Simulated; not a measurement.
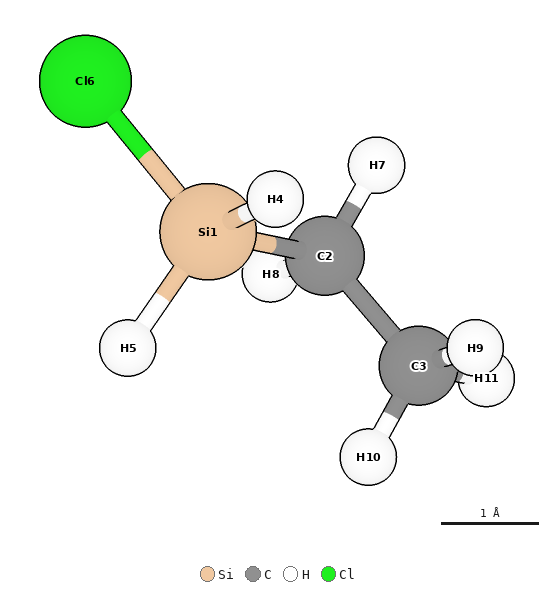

*The structure as given in the input (ball-and-stick view, seen at an oblique angle; atoms are numbered from 1 in the order of the input).*

Bond lengths as drawn: Cl–Si 2.06 Å, C–C 1.53 Å, C–H 1.09 Å, C–Si 1.86 Å and H–Si 1.48 Å.

Geometry relaxation, with input and output: C2H7ClSi

- system: C2H7ClSi
- method: RKS PBE0-D4/def2-TZVP

Figures and captions count atoms from 1; the log counts them from 0 in places.

The input
```yaml
crystal:
  periodic: [false, false, false]
  atoms:
    - {symbol: Si, position_ang: [-1.060166, 1.051332, 0.023337]}
    - {symbol: C, position_ang: [0.101231, -0.391432, -0.182785]}
    - {symbol: C, position_ang: [0.255343, -0.804139, -1.645321]}
    - {symbol: H, position_ang: [-2.420724, 0.721279, -0.470709]}
    - {symbol: H, position_ang: [-0.558462, 2.252447, -0.690466]}
    - {symbol: Cl, position_ang: [-1.233865, 1.546948, 2.019064]}
    - {symbol: H, position_ang: [-0.277260, -1.223847, 0.419145]}
    - {symbol: H, position_ang: [1.069040, -0.116839, 0.248526]}
    - {symbol: H, position_ang: [-0.701262, -1.102453, -2.082210]}
    - {symbol: H, position_ang: [0.653027, 0.012262, -2.253877]}
    - {symbol: H, position_ang: [0.938809, -1.650089, -1.747860]}
basis:
  gaussian: {orbitals: def2-TZVP}
hamiltonian: {xc: pbe0, dispersion: d4}
relax: {f_tol: 0.005, max_steps: 200}
```

Run as:
```bash
dft run in.yaml --threads 8 --pin off --events-out ev --progress --plain --max-ram 19148MiB
```

The program's output
```
Functional definition: PBE0
  name "PBE0"
  cite "Adamo & Barone, J. Chem. Phys. 110, 6158 (1999) doi:10.1063/1.478522"
  cite "Perdew, Burke & Ernzerhof, Phys. Rev. Lett. 77, 3865 (1996) doi:10.1103/PhysRevLett.77.3865"
  parent pbe
  parameter a = 0.25
  parameter kappa = 0.804
  parameter beta = 0.06672455060314922
  exchange = (1 - a)*pbe_x(kappa = kappa, mu = beta*pi^2/3) + a*exact_x
  correlation = pbe_c(beta = beta)
1204 factors; their error is unknown
mean field evaluation 1: about -22574.2399 eV, gradient 5.5e1 eV
mean field evaluation 2: about -22569.9656 eV, gradient 6.6e1 eV
mean field evaluation 4: about -22581.3130 eV, gradient 2.2e0 eV
mean field evaluation 8: about -22581.3242 eV, gradient 2.5e-2 eV
mean field evaluation 16: about -22581.3834 eV, gradient 4.9e-5 eV
mean field -22581.38338936 eV, -829.8505333475 hartree, gradient 4.9e-5 eV, S^2 0.000000; 0 other end points of the search recorded, 0 dependent functions left out
the calculation of the forces begins
reference -22581.38342180 eV, -829.8505345399 hartree; 25, 25 occupied and 153, 153 virtual orbitals, 1204 factors
relax step   1: F+E_penalty+E_count = -22581.57179551 eV  Δ(F+E_penalty+E_count) = +0.000e0 eV  max|allowed force component| = 3.798e-2 eV/Å  Δτ_max = 0.0000 Å  (26 SCF iters, accepted)
these checks for a lower state are left out or cut short: starts, cluster_reference, orbital_swaps, neighbouring_geometries, increment
1204 factors; their error is unknown
mean field -22581.38340463 eV, -829.8505339086 hartree, gradient 1.9e-5 eV, S^2 0.000000; 0 other end points of the search recorded, 0 dependent functions left out
the calculation of the forces begins
reference -22581.38343707 eV, -829.8505351010 hartree; 25, 25 occupied and 153, 153 virtual orbitals, 1204 factors
relax step   2: F+E_penalty+E_count = -22581.57184389 eV  Δ(F+E_penalty+E_count) = -4.838e-5 eV  max|allowed force component| = 6.952e-3 eV/Å  Δτ_max = 0.0025 Å  (30 SCF iters, accepted)
these checks for a lower state are left out or cut short: starts, cluster_reference, orbital_swaps, neighbouring_geometries, increment
1204 factors; their error is unknown
mean field -22581.38340680 eV, -829.8505339885 hartree, gradient 1.9e-5 eV, S^2 0.000000; 0 other end points of the search recorded, 0 dependent functions left out
the calculation of the forces begins
reference -22581.38343925 eV, -829.8505351810 hartree; 25, 25 occupied and 153, 153 virtual orbitals, 1204 factors
relax step   3: F+E_penalty+E_count = -22581.57184837 eV  Δ(F+E_penalty+E_count) = -4.475e-6 eV  max|allowed force component| = 2.999e-3 eV/Å  Δτ_max = 0.0011 Å  (30 SCF iters, accepted)
these checks for a lower state are left out or cut short: starts, cluster_reference, orbital_swaps, neighbouring_geometries, increment
1204 factors; their error is unknown
mean field evaluation 32: about -22581.3230 eV, gradient 3.6e-1 eV
mean field -22581.38341478 eV, -829.8505342816 hartree, gradient 1.9e-5 eV, S^2 0.000000; 0 other end points of the search recorded, 0 dependent functions left out
the calculation of the forces begins
reference -22581.38344723 eV, -829.8505354741 hartree; 25, 25 occupied and 153, 153 virtual orbitals, 1204 factors
relax step   4: F+E_penalty+E_count = -22581.57185027 eV  Δ(F+E_penalty+E_count) = -1.902e-6 eV  max|allowed force component| = 1.963e-3 eV/Å  Δτ_max = 0.0007 Å  (30 SCF iters, accepted)
```

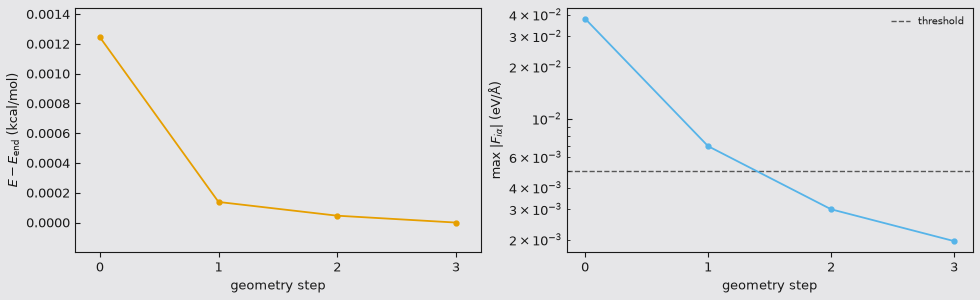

*Progress of the relaxation, step by step (the first geometry is step 0 here and step 1 in the log).*

After 3 geometry steps the energy has fallen by next to nothing (0.0 kcal/mol). The largest force component goes from 0.038 to 0.002 eV/Å. The atoms keep their places after the best rigid fit (all moves are under 0.005 Å).

```
1204 factors; their error is unknown
mean field -22581.38341478 eV, -829.8505342816 hartree, gradient 1.9e-5 eV, S^2 0.000000; 1 other end points of the search recorded, 0 dependent functions left out
the calculation of the forces begins
reference -22581.38344723 eV, -829.8505354741 hartree; 25, 25 occupied and 153, 153 virtual orbitals, 1204 factors
Total energy: -22581.57188272 eV, -829.8574603506 hartree
Atom 0 at    -1.061041     1.051867     0.024325 Å, force    -0.000088    -0.000176    -0.001524 eV/Å
Atom 1 at     0.100268    -0.391362    -0.182868 Å, force     0.000039    -0.000607    -0.001384 eV/Å
Atom 2 at     0.255916    -0.804142    -1.645200 Å, force     0.000114     0.000300     0.000529 eV/Å
Atom 3 at    -2.421142     0.720983    -0.470606 Å, force    -0.000161     0.000099     0.000367 eV/Å
Atom 4 at    -0.559128     2.251819    -0.691563 Å, force    -0.000130    -0.000294    -0.000467 eV/Å
Atom 5 at    -1.230587     1.546342     2.018855 Å, force     0.000291     0.000400     0.001963 eV/Å
Atom 6 at    -0.279071    -1.223860     0.418391 Å, force    -0.000253     0.000123     0.000088 eV/Å
Atom 7 at     1.067752    -0.116099     0.249191 Å, force    -0.000343     0.000128     0.000381 eV/Å
Atom 8 at    -0.700432    -1.102605    -2.082551 Å, force     0.000221     0.000011    -0.000188 eV/Å
Atom 9 at     0.653565     0.012474    -2.253482 Å, force     0.000185     0.000001     0.000108 eV/Å
Atom 10 at     0.939612    -1.649947    -1.747648 Å, force     0.000124     0.000015     0.000126 eV/Å
Dipole moment:     0.156358    -0.234375    -0.304422 e Å
```

Trajectory as extended XYZ (Å, eV, eV/Å), 4 frames, from step=1 to step=4
```
11
Properties=species:S:1:pos:R:3:forces:R:3 step=1 energy=-22581.57180
Si   -1.0602    1.0513    0.0233   -0.0133   0.0170   0.0380
C     0.1012   -0.3914   -0.1828   -0.0031  -0.0070  -0.0022
C     0.2553   -0.8041   -1.6453    0.0053  -0.0034   0.0009
H    -2.4207    0.7213   -0.4707    0.0025  -0.0032  -0.0056
H    -0.5585    2.2524   -0.6905    0.0020  -0.0017  -0.0045
Cl   -1.2339    1.5469    2.0191    0.0068  -0.0080  -0.0233
H    -0.2773   -1.2238    0.4191   -0.0041   0.0004  -0.0027
H     1.0690   -0.1168    0.2485    0.0039   0.0060   0.0001
H    -0.7013   -1.1025   -2.0822   -0.0001   0.0005   0.0014
H     0.6530    0.0123   -2.2539   -0.0003   0.0001   0.0003
H     0.9388   -1.6501   -1.7479    0.0002  -0.0009  -0.0024
11
Properties=species:S:1:pos:R:3:forces:R:3 step=2 energy=-22581.57184
Si   -1.0608    1.0518    0.0243   -0.0014   0.0033   0.0049
C     0.1005   -0.3911   -0.1827    0.0019  -0.0058  -0.0020
C     0.2555   -0.8040   -1.6451    0.0007   0.0003   0.0014
H    -2.4202    0.7204   -0.4720   -0.0020   0.0009   0.0020
H    -0.5585    2.2516   -0.6913   -0.0003   0.0016   0.0001
Cl   -1.2315    1.5461    2.0193    0.0004  -0.0015  -0.0070
H    -0.2784   -1.2236    0.4189   -0.0007  -0.0001  -0.0005
H     1.0682   -0.1159    0.2489    0.0013   0.0013   0.0010
H    -0.7011   -1.1024   -2.0820   -0.0001   0.0000  -0.0002
H     0.6530    0.0125   -2.2536    0.0000   0.0001   0.0001
H     0.9390   -1.6499   -1.7478    0.0002  -0.0001   0.0003
11
Properties=species:S:1:pos:R:3:forces:R:3 step=3 energy=-22581.57185
Si   -1.0609    1.0518    0.0243   -0.0011   0.0006  -0.0014
C     0.1004   -0.3913   -0.1827    0.0009  -0.0025  -0.0023
C     0.2557   -0.8041   -1.6451    0.0005   0.0001   0.0008
H    -2.4207    0.7208   -0.4711   -0.0006   0.0003   0.0002
H    -0.5588    2.2519   -0.6913   -0.0001   0.0000  -0.0008
Cl   -1.2312    1.5461    2.0187    0.0003   0.0007   0.0030
H    -0.2787   -1.2238    0.4186   -0.0004   0.0003  -0.0001
H     1.0680   -0.1160    0.2490    0.0000   0.0005   0.0006
H    -0.7008   -1.1025   -2.0822    0.0001   0.0000  -0.0002
H     0.6532    0.0125   -2.2535    0.0002   0.0000   0.0001
H     0.9393   -1.6499   -1.7478    0.0002   0.0000   0.0001
11
Properties=species:S:1:pos:R:3:forces:R:3 step=4 energy=-22581.57185
Si   -1.0610    1.0519    0.0243   -0.0001  -0.0002  -0.0015
C     0.1003   -0.3914   -0.1829    0.0000  -0.0006  -0.0014
C     0.2559   -0.8041   -1.6452    0.0001   0.0003   0.0005
H    -2.4211    0.7210   -0.4706   -0.0002   0.0001   0.0004
H    -0.5591    2.2518   -0.6916   -0.0001  -0.0003  -0.0005
Cl   -1.2306    1.5463    2.0189    0.0003   0.0004   0.0020
H    -0.2791   -1.2239    0.4184   -0.0003   0.0001   0.0001
H     1.0678   -0.1161    0.2492   -0.0003   0.0001   0.0004
H    -0.7004   -1.1026   -2.0826    0.0002   0.0000  -0.0002
H     0.6536    0.0125   -2.2535    0.0002   0.0000   0.0001
H     0.9396   -1.6499   -1.7476    0.0001   0.0000   0.0001
```

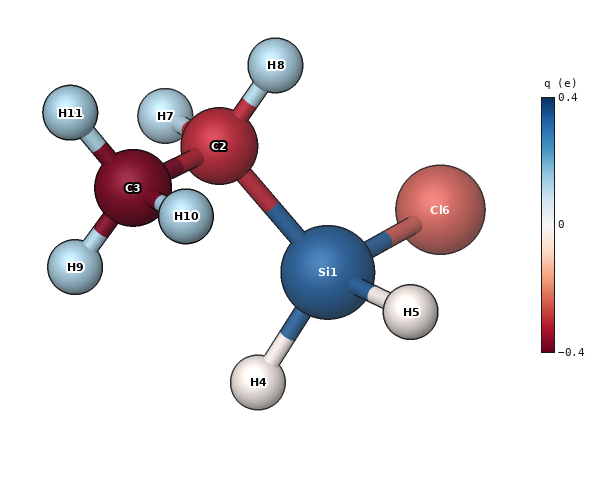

*Mulliken charges, as the colour of each atom (ball-and-stick view, seen at a tilt; atoms are numbered from 1 in the order of the input; Mulliken charges depend strongly on the basis).*

By element: Si +0.35, C −0.38 to −0.31, H −0.02 to +0.13 and Cl −0.26 e.

Key numbers

```tsv
quantity	value
outcome	converged
total energy	−22581.5719 eV
mean-field energy	−22581.3834 eV
dispersion energy	−0.1884 eV
SCF solution under orbital rotations	stable
largest force (length of the vector) at the end	0.002 eV/Å
dipole moment	1.99 D
hardware	8 threads of Intel Xeon, 31 GiB of memory available, shared host
wall time	5 s (CPU time 32 s)
peak memory	0.53 GiB
```
